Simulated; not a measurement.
# Molecular dynamics of MoH$_{2}$Cl$_{3}$O$_{2}$F (part 1 of 2)

The run: molecular dynamics of MoH$_{2}$Cl$_{3}$O$_{2}$F. Method and program: RKS PBE/def2-SVP.

The geometry comes from this level: PBE0-D4/def2-TZVP.

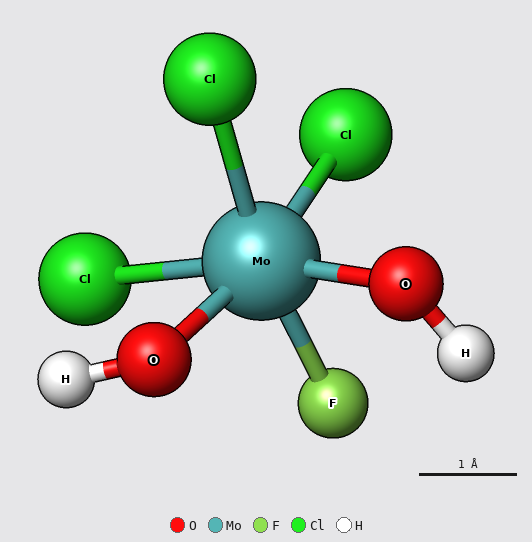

**Figure 1.** The structure as given in the input (ball-and-stick view, seen at a tilt). Sticks mark near contacts.

## Input
```yaml
crystal:
  periodic: [false, false, false]
  atoms:
    - {symbol: O, position_ang: [-1.433615, -1.071619, 0.097576]}
    - {symbol: Mo, position_ang: [-0.103914, 0.204058, -0.006829]}
    - {symbol: O, position_ang: [1.102062, -0.876442, -0.888630]}
    - {symbol: F, position_ang: [0.295760, -0.492969, 1.687199]}
    - {symbol: Cl, position_ang: [1.816182, 1.536704, 0.213842]}
    - {symbol: Cl, position_ang: [-0.951394, 0.975295, -1.958060]}
    - {symbol: Cl, position_ang: [-1.137212, 1.936521, 1.056102]}
    - {symbol: H, position_ang: [-1.506604, -1.655970, 0.863195]}
    - {symbol: H, position_ang: [2.007234, -0.601879, -1.081396]}
basis:
  gaussian: {orbitals: def2-SVP}
hamiltonian: {xc: {name: PBE}}
md: {timestep: 1 fs, n_steps: 20, ensemble: nve, temperature: 300, initial_velocities: maxwell_boltzmann, seed: 657}
```

Run on 4 threads of Arm Neoverse V2, 23 GiB of memory available, shared host.

Launched with:
```bash
dft run in.yaml --threads 4 --pin off --events-out ev --progress --plain --max-ram 11315MiB
```

## Log
```
Functional definition: PBE
  name "PBE"
  cite "Perdew, Burke & Ernzerhof, Phys. Rev. Lett. 77, 3865 (1996) doi:10.1103/PhysRevLett.77.3865"
  parent pbe
  parameter kappa = 0.804
  parameter beta = 0.06672455060314922
  exchange = pbe_x(kappa = kappa, mu = beta*pi^2/3)
  correlation = pbe_c(beta = beta)
1438 factors; their error is unknown
mean field evaluation 1: about -46219.8885 eV, gradient 9.0e1 eV
mean field evaluation 2: about -45895.8657 eV, gradient 3.3e2 eV
mean field evaluation 4: about -46219.3882 eV, gradient 8.5e1 eV
mean field evaluation 8: about -46234.7983 eV, gradient 3.7e0 eV
mean field evaluation 16: about -46234.7691 eV, gradient 9.3e-2 eV
mean field -46234.76916341 eV, -1699.0964277033 hartree, gradient 2.0e-5 eV, S^2 0.000000; 0 other end points of the search recorded, 0 dependent functions left out
the calculation of the forces begins
reference -46234.76923814 eV, -1699.0964304496 hartree; 46, 46 occupied and 91, 91 virtual orbitals, 1438 factors
md step     0: t =     0.00 fs  T =   300.0 K  F+E_penalty+E_count = -46234.76916341 eV  E_kin = 0.271446 eV  conserved = -46234.49771742 eV  (37 SCF iters)
these checks for a lower state are left out or cut short: starts, cluster_reference, orbital_swaps, neighbouring_geometries, increment
1438 factors; their error is unknown
mean field evaluation 32: about -46234.6902 eV, gradient 1.0e-5 eV
mean field -46234.69022109 eV, -1699.0935266263 hartree, gradient 1.0e-5 eV, S^2 0.000000; 0 other end points of the search recorded, 0 dependent functions left out
[... from here on the field's lines of each further geometry are left out, up to the last ...]
md step     1: t =     1.00 fs  T =   223.5 K  F+E_penalty+E_count = -46234.69022109 eV  E_kin = 0.202198 eV  conserved = -46234.48802346 eV  (38 SCF iters)
md step     2: t =     2.00 fs  T =   193.3 K  F+E_penalty+E_count = -46234.65813989 eV  E_kin = 0.174937 eV  conserved = -46234.48320260 eV  (36 SCF iters)
md step     3: t =     3.00 fs  T =   259.1 K  F+E_penalty+E_count = -46234.73046249 eV  E_kin = 0.234449 eV  conserved = -46234.49601399 eV  (37 SCF iters)
md step     4: t =     4.00 fs  T =   271.2 K  F+E_penalty+E_count = -46234.74106763 eV  E_kin = 0.245391 eV  conserved = -46234.49567632 eV  (38 SCF iters)
md step     5: t =     5.00 fs  T =   203.0 K  F+E_penalty+E_count = -46234.67235764 eV  E_kin = 0.183665 eV  conserved = -46234.48869290 eV  (38 SCF iters)
md step     6: t =     6.00 fs  T =   149.3 K  F+E_penalty+E_count = -46234.62050764 eV  E_kin = 0.135095 eV  conserved = -46234.48541251 eV  (37 SCF iters)
md step     7: t =     7.00 fs  T =   166.6 K  F+E_penalty+E_count = -46234.63774648 eV  E_kin = 0.150724 eV  conserved = -46234.48702206 eV  (37 SCF iters)
md step     8: t =     8.00 fs  T =   226.7 K  F+E_penalty+E_count = -46234.69821093 eV  E_kin = 0.205109 eV  conserved = -46234.49310176 eV  (38 SCF iters)
md step     9: t =     9.00 fs  T =   236.6 K  F+E_penalty+E_count = -46234.71194541 eV  E_kin = 0.214115 eV  conserved = -46234.49783085 eV  (38 SCF iters)
md step    10: t =    10.00 fs  T =   159.4 K  F+E_penalty+E_count = -46234.63192937 eV  E_kin = 0.144237 eV  conserved = -46234.48769266 eV  (38 SCF iters)
md step    11: t =    11.00 fs  T =   134.9 K  F+E_penalty+E_count = -46234.60514621 eV  E_kin = 0.122044 eV  conserved = -46234.48310220 eV  (38 SCF iters)
md step    12: t =    12.00 fs  T =   210.3 K  F+E_penalty+E_count = -46234.68652638 eV  E_kin = 0.190277 eV  conserved = -46234.49624957 eV  (37 SCF iters)
md step    13: t =    13.00 fs  T =   230.6 K  F+E_penalty+E_count = -46234.70423203 eV  E_kin = 0.208608 eV  conserved = -46234.49562370 eV  (38 SCF iters)
md step    14: t =    14.00 fs  T =   170.7 K  F+E_penalty+E_count = -46234.64303082 eV  E_kin = 0.154424 eV  conserved = -46234.48860691 eV  (38 SCF iters)
md step    15: t =    15.00 fs  T =   126.1 K  F+E_penalty+E_count = -46234.59956236 eV  E_kin = 0.114097 eV  conserved = -46234.48546570 eV  (38 SCF iters)
md step    16: t =    16.00 fs  T =   151.4 K  F+E_penalty+E_count = -46234.62411846 eV  E_kin = 0.136988 eV  conserved = -46234.48713059 eV  (38 SCF iters)
md step    17: t =    17.00 fs  T =   218.0 K  F+E_penalty+E_count = -46234.69022332 eV  E_kin = 0.197235 eV  conserved = -46234.49298806 eV  (38 SCF iters)
md step    18: t =    18.00 fs  T =   236.0 K  F+E_penalty+E_count = -46234.71100217 eV  E_kin = 0.213547 eV  conserved = -46234.49745505 eV  (38 SCF iters)
md step    19: t =    19.00 fs  T =   169.0 K  F+E_penalty+E_count = -46234.64089387 eV  E_kin = 0.152916 eV  conserved = -46234.48797818 eV  (39 SCF iters)
the calculation of the forces begins
reference -46234.61679424 eV, -1699.0908282395 hartree; 46, 46 occupied and 91, 91 virtual orbitals, 1438 factors
1438 factors; their error is unknown
mean field -46234.61671904 eV, -1699.0908254759 hartree, gradient 1.7e-5 eV, S^2 0.000000; 1 other end points of the search recorded, 0 dependent functions left out
the calculation of the forces begins
reference -46234.61679424 eV, -1699.0908282395 hartree; 46, 46 occupied and 91, 91 virtual orbitals, 1438 factors
md step    20: t =    20.00 fs  T =   147.5 K  F+E_penalty+E_count = -46234.61671904 eV  E_kin = 0.133456 eV  conserved = -46234.48326329 eV  (40 SCF iters)
```

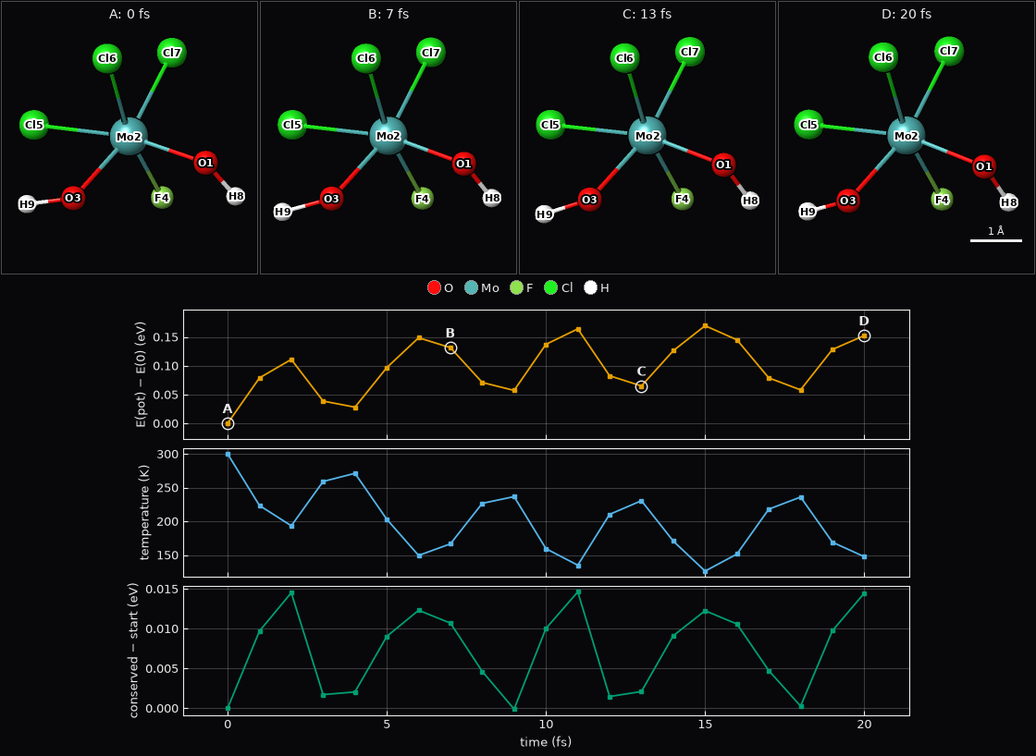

**Figure 2.** Frames of the molecular dynamics (ball-and-stick, seen at a tilt) above the curves, on which the letters mark them. The trajectory kept here has 21 frames over 20 fs. The temperature starts at 300 K, ranges from 126 to 300 K and averages 178 K over the second half. The potential energy ends 0.152 eV above its first value. The conserved quantity stays within 0.015 eV. After an unweighted best fit of the last frame on the first, the root-mean-square displacement is 0.09 Å, and H9 has moved furthest (0.14 Å).

```
Total energy: -46234.61679424 eV, -1699.0908282395 hartree
Atom 0 at    -1.428065    -1.160641     0.120397 Å, force     0.255935     0.345573    -0.072515 eV/Å
Atom 1 at    -0.124803     0.203077    -0.025834 Å, force     1.088250    -1.035632     1.495911 eV/Å
Atom 2 at     1.165431    -0.908282    -0.883040 Å, force    -4.187998    -0.734250     0.415821 eV/Å
Atom 3 at     0.276251    -0.527650     1.754195 Å, force    -0.083932     0.470710    -0.982801 eV/Å
Atom 4 at     1.844844     1.550827     0.180257 Å, force    -0.145810    -0.055064     0.099012 eV/Å
Atom 5 at    -0.936365     1.013215    -1.939927 Å, force    -0.354799     0.085614    -0.776975 eV/Å
Atom 6 at    -1.150886     1.964055     1.066668 Å, force    -0.038111    -0.110064     0.093263 eV/Å
Atom 7 at    -1.351251    -1.697492     0.945483 Å, force    -0.055062     0.064247    -0.173743 eV/Å
Atom 8 at     2.058402    -0.693630    -0.896484 Å, force     3.521526     0.968866    -0.097973 eV/Å
Dipole moment:    -0.003539    -0.336833    -0.192531 e Å
```

## Trajectory as extended XYZ (Å, eV, eV/Å), 21 frames, from step=0 to step=20
```
9
Properties=species:S:1:pos:R:3:forces:R:3 step=0 time_fs=0.0 energy=-46234.76916 temperature=300.0
O    -1.4336   -1.0716    0.0976   -0.6056  -0.1739  -0.5788
Mo   -0.1039    0.2041   -0.0068    0.0611   0.4638   0.2019
O     1.1021   -0.8764   -0.8886   -0.1474  -0.8367  -0.2825
F     0.2958   -0.4930    1.6872    0.1889  -0.2500   0.5365
Cl    1.8162    1.5367    0.2138    0.4753   0.3418   0.0059
Cl   -0.9514    0.9753   -1.9581   -0.2417   0.2369  -0.6460
Cl   -1.1372    1.9365    1.0561   -0.3739   0.4848   0.3334
H    -1.5066   -1.6560    0.8632   -0.0882  -0.4726   0.5867
H     2.0072   -0.6019   -1.0814    0.7316   0.2058  -0.1571
9
Properties=species:S:1:pos:R:3:forces:R:3 step=1 time_fs=1.0 energy=-46234.69022 temperature=223.5
O    -1.4285   -1.0715    0.0982   -0.7366  -0.4864  -0.2801
Mo   -0.1062    0.2037   -0.0086    0.3169   0.5419   0.3161
O     1.1072   -0.8743   -0.8879   -2.5197  -1.4597   0.2300
F     0.2945   -0.4951    1.6913    0.1720  -0.2018   0.4238
Cl    1.8169    1.5368    0.2119    0.4361   0.3224   0.0219
Cl   -0.9496    0.9765   -1.9547   -0.2679   0.2480  -0.7071
Cl   -1.1371    1.9371    1.0559   -0.3751   0.4595   0.3326
H    -1.4931   -1.6566    0.8730   -0.0662  -0.2624   0.3012
H     1.9806   -0.6320   -1.0690    3.0405   0.8385  -0.6383
9
Properties=species:S:1:pos:R:3:forces:R:3 step=2 time_fs=2.0 energy=-46234.65814 temperature=193.3
O    -1.4238   -1.0717    0.0986   -0.8673  -0.8858   0.1481
Mo   -0.1084    0.2035   -0.0102    0.5715   0.5823   0.4154
O     1.1108   -0.8731   -0.8869   -3.1376  -1.5319   0.3536
F     0.2934   -0.4972    1.6957    0.1536  -0.1525   0.3173
Cl    1.8178    1.5369    0.2100    0.4087   0.3126   0.0391
Cl   -0.9480    0.9777   -1.9516   -0.2969   0.2627  -0.7695
Cl   -1.1372    1.9379    1.0558   -0.3704   0.4371   0.3319
H    -1.4803   -1.6598    0.8858   -0.0380   0.0450  -0.1144
H     1.9830   -0.6541   -1.0627    3.5765   0.9306  -0.7215
9
Properties=species:S:1:pos:R:3:forces:R:3 step=3 time_fs=3.0 energy=-46234.73046 temperature=259.1
O    -1.4197   -1.0724    0.0991   -0.9751  -1.2116   0.4998
Mo   -0.1106    0.2033   -0.0119    0.8139   0.5858   0.5039
O     1.1125   -0.8728   -0.8858   -1.3006  -1.0379  -0.0206
F     0.2923   -0.4995    1.7002    0.1332  -0.1025   0.2174
Cl    1.8187    1.5372    0.2081    0.3929   0.3129   0.0573
Cl   -0.9464    0.9790   -1.9487   -0.3288   0.2816  -0.8325
Cl   -1.1373    1.9387    1.0557   -0.3597   0.4184   0.3310
H    -1.4678   -1.6626    0.8974   -0.0231   0.2911  -0.4528
H     2.0197   -0.6673   -1.0634    1.6473   0.4623  -0.3035
9
Properties=species:S:1:pos:R:3:forces:R:3 step=4 time_fs=4.0 energy=-46234.74107 temperature=271.2
O    -1.4162   -1.0739    0.0999   -1.0457  -1.3638   0.6448
Mo   -0.1127    0.2032   -0.0135    1.0410   0.5610   0.5863
O     1.1135   -0.8731   -0.8847    0.9535  -0.5416  -0.4529
F     0.2913   -0.5018    1.7048    0.1106  -0.0518   0.1189
Cl    1.8198    1.5375    0.2063    0.3806   0.3135   0.0731
Cl   -0.9449    0.9804   -1.9460   -0.3604   0.3008  -0.8919
Cl   -1.1375    1.9397    1.0558   -0.3453   0.4001   0.3290
H    -1.4555   -1.6625    0.9047   -0.0275   0.3799  -0.5845
H     2.0722   -0.6761   -1.0669   -0.7069   0.0019   0.1773
9
Properties=species:S:1:pos:R:3:forces:R:3 step=5 time_fs=5.0 energy=-46234.67236 temperature=203.0
O    -1.4132   -1.0762    0.1011   -1.0755  -1.3104   0.5404
Mo   -0.1147    0.2031   -0.0150    1.2495   0.5182   0.6669
O     1.1150   -0.8738   -0.8838    2.3243  -0.2749  -0.6876
F     0.2904   -0.5042    1.7095    0.0865  -0.0011   0.0165
Cl    1.8210    1.5379    0.2044    0.3629   0.3077   0.0853
Cl   -0.9434    0.9818   -1.9435   -0.3880   0.3160  -0.9434
Cl   -1.1378    1.9408    1.0559   -0.3297   0.3783   0.3244
H    -1.4435   -1.6588    0.9064   -0.0471   0.2837  -0.4683
H     2.1179   -0.6848   -1.0687   -2.1827  -0.2176   0.4656
```

Cost: the run behind this (9 atoms in its input) needed 44 s on 4 threads of Arm Neoverse V2. The machine was shared, and the program was a development build.
